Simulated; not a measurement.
# Charge state 0 of V_Be (site 2) in BeH2 (Ibam)

Aim: the structure, spin and electronic states of V_Be (site 2) in BeH2 (Ibam) with charge 0. The model is a cell of 72 host atoms with 1 Be taken out.

Program: an electronic-structure code. Level of theory: plane-wave PAW DFT, PBEsol; relaxation and single points of a defect supercell. Results are calculated unless marked as measured.

## (1) The starting structure

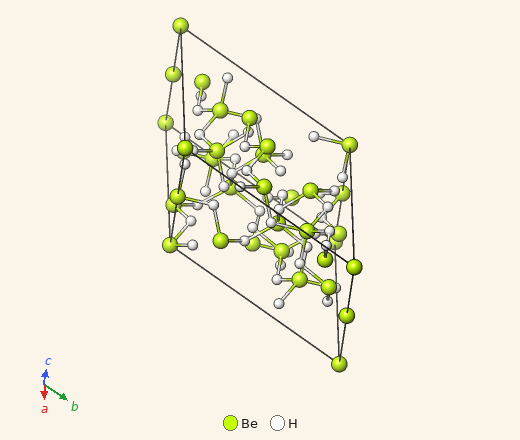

The starting structure, seen slightly off an axis (beryllium green, hydrogen white). Bonds to atoms that aren't drawn are left out. Some periodic images of atoms are drawn too.

The cell holds 71 atoms: 23 Be and 48 H. Cell: a = 11.555 Å, b = 8.530 Å, c = 9.625 Å, α = 78.8°, β = 46.4°, γ = 54.8°. It derives from BeH2 (space group Ibam). Nearest the centre at fractional (0.125, 0.625, 0.875): H27 at 1.44 Å, H32 at 1.44 Å, H64 at 1.44 Å, H36 at 1.44 Å, Be19 at 2.44 Å, Be9 at 2.44 Å, Be12 at 2.44 Å, Be20 at 2.44 Å.

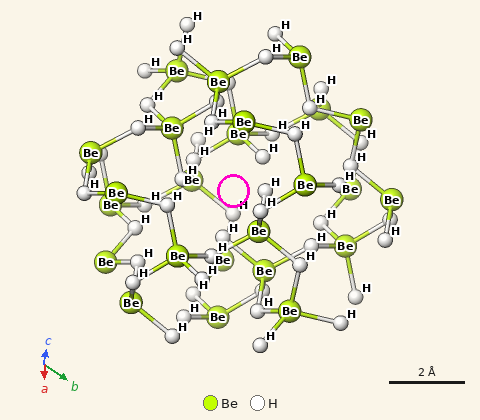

The atoms within 5 Å of the centre. A ring marks the centre wherever it is empty.

The host's dielectric constants go in as inputs: (3.63, 3.74, 3.59) for the electrons alone, (4.37, 5.16, 5.26) with the ions, from a response run on this crystal (DFPT, PBEsol) at that run's own cell.

The cell's shortest repeat is 8.0 Å.

## (2) Geometry, PBEsol

Random displacements of about 0.05 Å break the site symmetry at the start, so that the relaxation can reach a distorted minimum if there is one. Forces are taken at one point at (¼, ¼, ¼).

Input file q0.relax/input.yaml:

```yaml
crystal:
  lattice:
    - [0.0, 8.75735955, 7.53777216]
    - [3.99332615, 0.0, 7.53777216]
    - [3.99332615, 8.75735955, 0.0]
  atoms:
    - { symbol: Be, position: [0.125, 0.625, 0.375] }
    - { symbol: Be, position: [0.375, 0.875, 0.625] }
    - { symbol: Be, position: [0.625, 0.125, 0.875] }
    - { symbol: Be, position: [0.875, 0.375, 0.125] }
    - { symbol: Be, position: [0.375, 0.875, 0.125] }
    - { symbol: Be, position: [0.625, 0.125, 0.375] }
    - { symbol: Be, position: [0.875, 0.375, 0.625] }
    - { symbol: Be, position: [0.02468412, 0.47531588, 0.64340939] }
    - { symbol: Be, position: [0.27468412, 0.72531588, 0.89340939] }
    - { symbol: Be, position: [0.52468412, 0.97531588, 0.14340939] }
    - { symbol: Be, position: [0.77468412, 0.22531588, 0.39340939] }
    - { symbol: Be, position: [0.14340939, 0.35659061, 0.02468412] }
    - { symbol: Be, position: [0.39340939, 0.60659061, 0.27468412] }
    - { symbol: Be, position: [0.64340939, 0.85659061, 0.52468412] }
    - { symbol: Be, position: [0.89340939, 0.10659061, 0.77468412] }
    - { symbol: Be, position: [0.10659061, 0.89340939, 0.22531588] }
    - { symbol: Be, position: [0.35659061, 0.14340939, 0.47531588] }
    - { symbol: Be, position: [0.60659061, 0.39340939, 0.72531588] }
    - { symbol: Be, position: [0.85659061, 0.64340939, 0.97531588] }
    - { symbol: Be, position: [0.22531588, 0.77468412, 0.60659061] }
    - { symbol: Be, position: [0.47531588, 0.02468412, 0.85659061] }
    - { symbol: Be, position: [0.72531588, 0.27468412, 0.10659061] }
    - { symbol: Be, position: [0.97531588, 0.52468412, 0.35659061] }
    - { symbol: H, position: [0.16190418, 0.99209117, 0.24854513] }
    - { symbol: H, position: [0.41190418, 0.24209117, 0.49854513] }
    - { symbol: H, position: [0.66190418, 0.49209117, 0.74854513] }
    - { symbol: H, position: [0.91190418, 0.74209117, 0.99854513] }
    - { symbol: H, position: [0.00790883, 0.83809582, 0.40254049] }
    - { symbol: H, position: [0.25790883, 0.08809582, 0.65254049] }
    - { symbol: H, position: [0.50790883, 0.33809582, 0.90254049] }
    - { symbol: H, position: [0.75790883, 0.58809582, 0.15254049] }
    - { symbol: H, position: [0.24854513, 0.59745951, 0.66190418] }
    - { symbol: H, position: [0.49854513, 0.84745951, 0.91190418] }
    - { symbol: H, position: [0.74854513, 0.09745951, 0.16190418] }
    - { symbol: H, position: [0.99854513, 0.34745951, 0.41190418] }
    - { symbol: H, position: [0.09745951, 0.74854513, 0.99209117] }
    - { symbol: H, position: [0.34745951, 0.99854513, 0.24209117] }
    - { symbol: H, position: [0.59745951, 0.24854513, 0.49209117] }
    - { symbol: H, position: [0.84745951, 0.49854513, 0.74209117] }
    - { symbol: H, position: [0.21958051, 0.78041949, 0.46069034] }
    - { symbol: H, position: [0.46958051, 0.03041949, 0.71069034] }
    - { symbol: H, position: [0.71958051, 0.28041949, 0.96069034] }
    - { symbol: H, position: [0.96958051, 0.53041949, 0.21069034] }
    - { symbol: H, position: [0.21069034, 0.28930966, 0.46958051] }
    - { symbol: H, position: [0.46069034, 0.53930966, 0.71958051] }
    - { symbol: H, position: [0.71069034, 0.78930966, 0.96958051] }
    - { symbol: H, position: [0.96069034, 0.03930966, 0.21958051] }
    - { symbol: H, position: [0.03041949, 0.46958051, 0.78930966] }
    - { symbol: H, position: [0.28041949, 0.71958051, 0.03930966] }
    - { symbol: H, position: [0.53041949, 0.96958051, 0.28930966] }
    - { symbol: H, position: [0.78041949, 0.21958051, 0.53930966] }
    - { symbol: H, position: [0.03930966, 0.96069034, 0.78041949] }
    - { symbol: H, position: [0.28930966, 0.21069034, 0.03041949] }
    - { symbol: H, position: [0.53930966, 0.46069034, 0.28041949] }
    - { symbol: H, position: [0.78930966, 0.71069034, 0.53041949] }
    - { symbol: H, position: [0.15254049, 0.50145487, 0.25790883] }
    - { symbol: H, position: [0.40254049, 0.75145487, 0.50790883] }
    - { symbol: H, position: [0.65254049, 0.00145487, 0.75790883] }
    - { symbol: H, position: [0.90254049, 0.25145487, 0.00790883] }
    - { symbol: H, position: [0.00145487, 0.65254049, 0.58809582] }
    - { symbol: H, position: [0.25145487, 0.90254049, 0.83809582] }
    - { symbol: H, position: [0.50145487, 0.15254049, 0.08809582] }
    - { symbol: H, position: [0.75145487, 0.40254049, 0.33809582] }
    - { symbol: H, position: [0.24209117, 0.41190418, 0.84745951] }
    - { symbol: H, position: [0.49209117, 0.66190418, 0.09745951] }
    - { symbol: H, position: [0.74209117, 0.91190418, 0.34745951] }
    - { symbol: H, position: [0.99209117, 0.16190418, 0.59745951] }
    - { symbol: H, position: [0.08809582, 0.25790883, 0.00145487] }
    - { symbol: H, position: [0.33809582, 0.50790883, 0.25145487] }
    - { symbol: H, position: [0.58809582, 0.75790883, 0.50145487] }
    - { symbol: H, position: [0.83809582, 0.00790883, 0.75145487] }
  host:
    repeats: [1, 1, 1]
    atoms:
      - { symbol: Be, position: [0.125, 0.625, 0.375] }
      - { symbol: Be, position: [0.375, 0.875, 0.625] }
      # ... 70 more atoms of the perfect host
basis:
  ecutwfc: 420
  xc_grid: 2
hamiltonian:
  xc: pbesol
kpoints:
  mp_grid: { grid: [1, 1, 1], shift: [0.25, 0.25, 0.25] }
scf:
  occupations: { method: fixed }
  max_iter: 100
output:
  forces: true
  charged_corrections:
    epsilon: [3.63, 3.74, 3.59]
    static_epsilon: [4.37, 5.16, 5.26]
    defect_position: [0.125, 0.625, 0.875]
relax:
  f_tol: 0.02
  max_steps: 80
  random_displacement: { amplitude: 0.05, seed: 6063 }
checkpoint:
  write: "../q0.relax.run"
  compress: false
  write_wavefunctions: true
  write_every: 100000
```

On the command line:

```sh
dft run input.yaml --threads 4 --pin off --max-ram 7536MiB --backend cpu --events-out ev --progress --plain --runs-dir out
```

Numbers of over 12 decimals in the logs are rounded to 6 here.

The program printed:

```text
[... repeated set-up lines and file paths are left out, and long positions are rounded to six places ...]
Engine: dft, aarch64-unknown-linux-gnu
Pseudopotentials: kind: paw
Pseudopotential: Be, paw, valence charge 2, recommended cutoff 420 eV (normal), Be.paw
Pseudopotential: H, paw, valence charge 1, recommended cutoff 420 eV (normal), H.paw
Functional definition: PBEsol
  exchange = pbesol_x
  correlation = pbesol_c
Crystal: 71 atoms, lattice volume = 527.207 Å³
Basis set: ecut = 420 eV, 10305 PW (Γ), exchange–correlation on 160×120×144 points (8 copies of the dense FFT grid, shifted against one another)
Bands: 118, of which v1, the nominal top of the filled ones, is band 47 counted from 1 (46 counted from 0)
Symmetry: 1 space group operations
k-points: 1
Non-local potential: Be, projectors of the file, l = 0: 2, l = 1: 2, l = 2: 1
Non-local potential: H, projectors of the file, l = 0: 2, l = 1: 1
PAW form: soft (Blöchl's): semilocal exchange-correlation on the pseudo side does not see the compensation charge
PAW frozen core: Be, regenerated for the run's functional, and the local potential with it (the file was generated under x = pbe(κ = 0.804, μ = 0.219515), c = pbe(β = 0.066725))
PAW one-centre angular grid: Be, 110 points (default); XC on 64 Gauss nodes
PAW one-centre angular grid: H, 110 points (default); XC on 64 Gauss nodes
Initial density: superposition of atomic densities (neutral atoms: chi_scale 0, normalization atom), corrected by the library's trained network
Initial wavefunctions: pseudopotential atomic-orbital guess
Functional: x = pbesol(κ = 0.804, μ = 0.123457), c = pbesol(β = 0.046)
SCF iter   1: F=—  HF=-2824.288668 eV  |F-HF|=—  |Δ(HF+E_count)|=         —  Δρ=1.68e-2  dr2=2.90e0  ethr=1.77e-3  ⟨swp⟩=6.0  Hψ=475  notcnv=0  defer=66
preconditioner: auto → Resta (q_TF=auto, 2.047 Å⁻¹)  ε∞=2.7  [insulator: Δε(μ)=0.085 eV  Ē_g=12.065 eV  n_scr=78 (ndim 8)  ℏωp=15.7 eV  f_vac=0.000  ε∞_Penn≈2.7]
SCF iter   2: F=—  HF=-2825.083218 eV  |F-HF|=—  |Δ(HF+E_count)|=   7.95e-1  Δρ=2.73e-2  dr2=8.80e0  ethr=1.77e-3  ⟨swp⟩=2.0  Hψ=134  notcnv=0  defer=65  recentre
SCF iter   3: F=—  HF=-2824.385846 eV  |F-HF|=—  |Δ(HF+E_count)|=   6.97e-1  Δρ=2.00e-2  dr2=4.69e0  ethr=1.77e-3  ⟨swp⟩=2.0  Hψ=130  notcnv=0  defer=69
SCF iter   4: F=—  HF=-2824.051522 eV  |F-HF|=—  |Δ(HF+E_count)|=   3.34e-1  Δρ=1.54e-2  dr2=2.73e0  ethr=1.77e-3  ⟨swp⟩=1.0  Hψ=53  notcnv=0  defer=65
SCF iter   5: F=—  HF=-2824.493689 eV  |F-HF|=—  |Δ(HF+E_count)|=   4.42e-1  Δρ=2.26e-2  dr2=5.99e0  ethr=1.77e-3  ⟨swp⟩=2.0  Hψ=57  notcnv=0  defer=65
SCF iter   6: F=—  HF=-2824.742303 eV  |F-HF|=—  |Δ(HF+E_count)|=   2.49e-1  Δρ=2.45e-2  dr2=7.29e0  ethr=1.77e-3  ⟨swp⟩=2.0  Hψ=128  notcnv=0  defer=65
SCF iter   7: F=—  HF=-2824.217344 eV  |F-HF|=—  |Δ(HF+E_count)|=   5.25e-1  Δρ=1.77e-2  dr2=3.72e0  ethr=1.77e-3  ⟨swp⟩=2.0  Hψ=54  notcnv=0  defer=65
SCF iter   8: F=—  HF=-2824.185038 eV  |F-HF|=—  |Δ(HF+E_count)|=   3.23e-2  Δρ=1.84e-2  dr2=4.07e0  ethr=1.77e-3  ⟨swp⟩=2.0  Hψ=57  notcnv=0  defer=65
SCF iter   9: F=—  HF=-2824.087643 eV  |F-HF|=—  |Δ(HF+E_count)|=   9.74e-2  Δρ=1.81e-2  dr2=3.96e0  ethr=1.77e-3  ⟨swp⟩=1.0  Hψ=126  notcnv=0  defer=65
SCF iter  10: F=—  HF=-2824.032154 eV  |F-HF|=—  |Δ(HF+E_count)|=   5.55e-2  Δρ=1.33e-2  dr2=2.21e0  ethr=1.77e-3  ⟨swp⟩=1.0  Hψ=53  notcnv=0  defer=65
SCF iter  11: F=—  HF=-2823.986331 eV  |F-HF|=—  |Δ(HF+E_count)|=   4.58e-2  Δρ=1.29e-2  dr2=2.05e0  ethr=1.77e-3  ⟨swp⟩=1.0  Hψ=53  notcnv=0  defer=65
SCF iter  12: F=—  HF=-2823.996290 eV  |F-HF|=—  |Δ(HF+E_count)|=   9.96e-3  Δρ=1.21e-2  dr2=1.75e0  ethr=1.77e-3  ⟨swp⟩=1.0  Hψ=53  notcnv=0  defer=65
SCF iter  13: F=—  HF=-2823.969805 eV  |F-HF|=—  |Δ(HF+E_count)|=   2.65e-2  Δρ=4.71e-3  dr2=2.58e-1  ethr=1.77e-3  ⟨swp⟩=1.0  Hψ=53  notcnv=0  defer=65
SCF iter  14: F=—  HF=-2824.000675 eV  |F-HF|=—  |Δ(HF+E_count)|=   3.09e-2  Δρ=1.32e-2  dr2=2.09e0  ethr=2.75e-4  ⟨swp⟩=1.0  Hψ=53  notcnv=0  defer=65  recentre
SCF iter  15: F=—  HF=-2823.968807 eV  |F-HF|=—  |Δ(HF+E_count)|=   3.19e-2  Δρ=5.90e-3  dr2=4.18e-1  ethr=2.75e-4  ⟨swp⟩=1.0  Hψ=126  notcnv=0  defer=65
SCF iter  16: F=—  HF=-2823.971000 eV  |F-HF|=—  |Δ(HF+E_count)|=   2.19e-3  Δρ=9.07e-3  dr2=9.94e-1  ethr=2.75e-4  ⟨swp⟩=1.0  Hψ=53  notcnv=0  defer=65  recentre
SCF iter  17: F=—  HF=-2823.964532 eV  |F-HF|=—  |Δ(HF+E_count)|=   6.47e-3  Δρ=1.40e-3  dr2=2.39e-2  ethr=2.75e-4  ⟨swp⟩=1.0  Hψ=53  notcnv=0  defer=65
SCF iter  18: F=—  HF=-2823.964683 eV  |F-HF|=—  |Δ(HF+E_count)|=   1.51e-4  Δρ=2.95e-3  dr2=1.06e-1  ethr=2.54e-5  ⟨swp⟩=1.0  Hψ=53  notcnv=0  defer=65
SCF iter  19: F=—  HF=-2823.963961 eV  |F-HF|=—  |Δ(HF+E_count)|=   7.22e-4  Δρ=3.67e-4  dr2=1.61e-3  ethr=2.54e-5  ⟨swp⟩=1.0  Hψ=53  notcnv=0  defer=65
SCF iter  20: F=—  HF=-2823.963975 eV  |F-HF|=—  |Δ(HF+E_count)|=   1.38e-5  Δρ=2.22e-4  dr2=5.76e-4  ethr=1.71e-6  ⟨swp⟩=1.0  Hψ=53  notcnv=0  defer=65
SCF iter  21: F=—  HF=-2823.963964 eV  |F-HF|=—  |Δ(HF+E_count)|=   1.13e-5  Δρ=8.05e-5  dr2=7.50e-5  ethr=6.13e-7  ⟨swp⟩=1.0  Hψ=53  notcnv=0  defer=65
SCF iter  22: F=-2823.963956 eV  HF=-2823.963961 eV  |F-HF|=5.01e-6  |Δ(HF+E_count)|=   2.79e-6  Δρ=2.27e-5  dr2=6.13e-6  ethr=1.06e-8  ⟨swp⟩=2.0  Hψ=220  notcnv=0
[...]
relax step  18: F+E_penalty+E_count = -2829.67120538 eV  Δ(F+E_penalty+E_count) = -2.523e-2 eV  max|allowed force component| = 2.198e-1 eV/Å  Δτ_max = 0.1146 Å  (4 SCF iters, dr2 threshold 1.88e-5 eV, accepted)
relax step  19: F+E_penalty+E_count = -2829.68302333 eV  Δ(F+E_penalty+E_count) = -1.182e-2 eV  max|allowed force component| = 5.701e-2 eV/Å  Δτ_max = 0.0988 Å  (4 SCF iters, dr2 threshold 9.87e-6 eV, accepted)
relax step  20: F+E_penalty+E_count = -2829.68581186 eV  Δ(F+E_penalty+E_count) = -2.789e-3 eV  max|allowed force component| = 2.064e-1 eV/Å  Δτ_max = 0.0685 Å  (6 SCF iters, accepted)
relax step  21: F+E_penalty+E_count = -2829.68917473 eV  Δ(F+E_penalty+E_count) = -3.363e-3 eV  max|allowed force component| = 8.457e-2 eV/Å  Δτ_max = 0.0147 Å  (3 SCF iters, dr2 threshold 2.86e-6 eV, accepted)
relax step  22: F+E_penalty+E_count = -2829.68324273 eV  Δ(F+E_penalty+E_count) = +5.932e-3 eV  max|allowed force component| = 1.470e-1 eV/Å  Δτ_max = 0.2000 Å  (5 SCF iters, dr2 threshold 1.20e-6 eV, rejected (line search))
relax step  23: F+E_penalty+E_count = -2829.69386056 eV  Δ(F+E_penalty+E_count) = -4.686e-3 eV  max|allowed force component| = 3.963e-2 eV/Å  Δτ_max = 0.0975 Å  (6 SCF iters, accepted)
relax step  24: F+E_penalty+E_count = -2829.69575284 eV  Δ(F+E_penalty+E_count) = -1.892e-3 eV  max|allowed force component| = 1.216e-1 eV/Å  Δτ_max = 0.1000 Å  (6 SCF iters, accepted)
relax step  25: F+E_penalty+E_count = -2829.69814336 eV  Δ(F+E_penalty+E_count) = -2.391e-3 eV  max|allowed force component| = 5.269e-2 eV/Å  Δτ_max = 0.0347 Å  (4 SCF iters, dr2 threshold 3.25e-6 eV, accepted)
relax step  26: F+E_penalty+E_count = -2829.69842457 eV  Δ(F+E_penalty+E_count) = -2.812e-4 eV  max|allowed force component| = 3.513e-2 eV/Å  Δτ_max = 0.0852 Å  (5 SCF iters, dr2 threshold 5.21e-7 eV, accepted)
relax step  27: F+E_penalty+E_count = -2829.69985727 eV  Δ(F+E_penalty+E_count) = -1.433e-3 eV  max|allowed force component| = 4.764e-2 eV/Å  Δτ_max = 0.0216 Å  (5 SCF iters, accepted)
relax step  28: F+E_penalty+E_count = -2829.70019367 eV  Δ(F+E_penalty+E_count) = -3.364e-4 eV  max|allowed force component| = 3.189e-2 eV/Å  Δτ_max = 0.0202 Å  (4 SCF iters, dr2 threshold 1.01e-6 eV, accepted)
relax step  29: F+E_penalty+E_count = -2829.69997633 eV  Δ(F+E_penalty+E_count) = +2.173e-4 eV  max|allowed force component| = 4.125e-2 eV/Å  Δτ_max = 0.0141 Å  (4 SCF iters, dr2 threshold 4.56e-7 eV, rejected (line search))
[...]
relax step  30: F+E_penalty+E_count = -2829.70051553 eV  Δ(F+E_penalty+E_count) = -3.219e-4 eV  max|allowed force component| = 3.838e-3 eV/Å  Δτ_max = 0.0069 Å  (5 SCF iters, accepted)
NSCF: frozen V_eff on 1 k-points
the band table was solved once a step of the walk had ended and its energy, with any forces and stress, was formed, with the checks that follow a solve (787 applications of the Hamiltonian). They found nothing against the state; [...]
SCF converged after 5 iterations
Free energy (F): -2829.700516 eV
Harris-Foulkes:  -2829.700516 eV  (|F-HF|=1.40e-9)
Internal energy: -2829.700516 eV  (E = F + TS)
E sigma→0 (E₀):  -2829.700516 eV
Fermi energy:    -0.959650 eV
--- Per-component energies (eV) ---
  E_band       = -340.792587
  E_kinetic    = 1109.127542
  E_local      = -1044.241493  (includes V_loc(G=0)·N_el)
  E_nonlocal   = 179.321748
  E_hartree    = 244.758335
  E_xc         = -860.986490
  E_vxc        = -1012.068361  (∫ρ·V_xc dr)
  E_paw        = -1340.632086  (= ΣΔE_a)
  E_vpaw       = -62.387522  (= ΣTr[D̂ρ^β])
  E_aug_tail   = -0.061135  (compensation charges beyond the density's cutoff)
  E_ewald      = -1117.206157
  E_core_change = 0.219221  (= ΣΔE_core)
  E_smearing   = -0.000000  (= −TS)
  E_closure    = 0.000000  (closes the sum)
  Σ components = -2829.700516   (vs F -2829.700516, Δ=0.00e0)
--- Forces (eV/Å), atoms counted from 1 ---
  atom   1  Be    -0.00002924     0.00027833    -0.00077424
  atom   2  Be    -0.00019973    -0.00380042     0.00269885
  [... 6 atoms left out ...]
  atom   9  Be    -0.00008064     0.00383837    -0.00337872
  [... 2 atoms left out ...]
  atom  12  Be    -0.00077834    -0.00132181    -0.00110508
  [... 6 atoms left out ...]
  atom  19  Be     0.00004422     0.00035270    -0.00056414
  atom  20  Be    -0.00048747    -0.00103265     0.00036045
  [... 6 atoms left out ...]
  atom  27  H     -0.00018551     0.00004038     0.00069945
  [... 4 atoms left out ...]
  atom  32  H     -0.00067006    -0.00042765     0.00184050
  [... 3 atoms left out ...]
  atom  36  H      0.00156852     0.00014529     0.00034318
  [... 6 atoms left out ...]
  atom  43  H      0.00083356     0.00028472    -0.00005291
  [... 1 atom left out ...]
  atom  45  H     -0.00035447     0.00015150    -0.00104874
  [... 18 atoms left out ...]
  atom  64  H      0.00185451     0.00061527     0.00186346
  [... 7 atoms left out ...]
  max |Σ_I F_I| component: 1.36e-5 eV/Å
--- Band table (eV) ---
  k-point 0: bands = ["-8.1595", "-7.2408", "-6.8856", "-6.7571", [... 110 left out ...] "12.1277", "12.3036", "12.4096", "12.4659"]
--- Relaxed structure (30 steps of the walk, 28 accepted, 0 SCFs on fresh bases) ---
  F+E_penalty+E_count = -2829.70051553 eV   max|allowed force component| = 3.838e-3 eV/Å
  atoms:
    - { symbol: Be, position: [0.119916, 0.629751, 0.368329] }
    - { symbol: Be, position: [0.358596, 0.864393, 0.633402] }
    [... 6 atoms left out ...]
    - { symbol: Be, position: [0.279747, 0.728014, 0.896116] }
    [... 2 atoms left out ...]
    - { symbol: Be, position: [0.147628, 0.346499, 0.028210] }
    [... 6 atoms left out ...]
    - { symbol: Be, position: [0.915144, 0.642638, 0.905761] }
    - { symbol: Be, position: [0.155022, 0.786145, 0.666431] }
    [... 6 atoms left out ...]
    - { symbol: H, position: [1.056698, 0.692721, 0.809635] }
    [... 4 atoms left out ...]
    - { symbol: H, position: [0.234308, 0.430009, 0.873155] }
    [... 3 atoms left out ...]
    - { symbol: H, position: [0.127318, 0.710286, 0.979501] }
    [... 6 atoms left out ...]
    - { symbol: H, position: [0.963050, 0.515096, 0.218661] }
    [... 1 atom left out ...]
    - { symbol: H, position: [0.471731, 0.554551, 0.709932] }
    [... 18 atoms left out ...]
    - { symbol: H, position: [0.187580, 0.562570, 0.933252] }
    [... 7 atoms left out ...]
```

The job ended after 66 s (4 threads of Arm Neoverse V1, shared host; peak memory 0.74 GiB).

[end of part 1 of 2]

[Logs are printed without paths, hosts, clocks, repeated set-up lines and the standing remarks that a program may print on its own settings, such as how far it seeks lower states.]

[Hosts, paths, dates, database ids (printed as entryN), source tags and the programs' standing remarks are cut or masked in the printed files.]

[A defect's name tells the site on which it was built; relaxed atoms can leave that site.]

[For some hosts the program warned that the k-mesh of the response run may be too coarse for force constants and the static dielectric constant; such warnings are not shown here.]
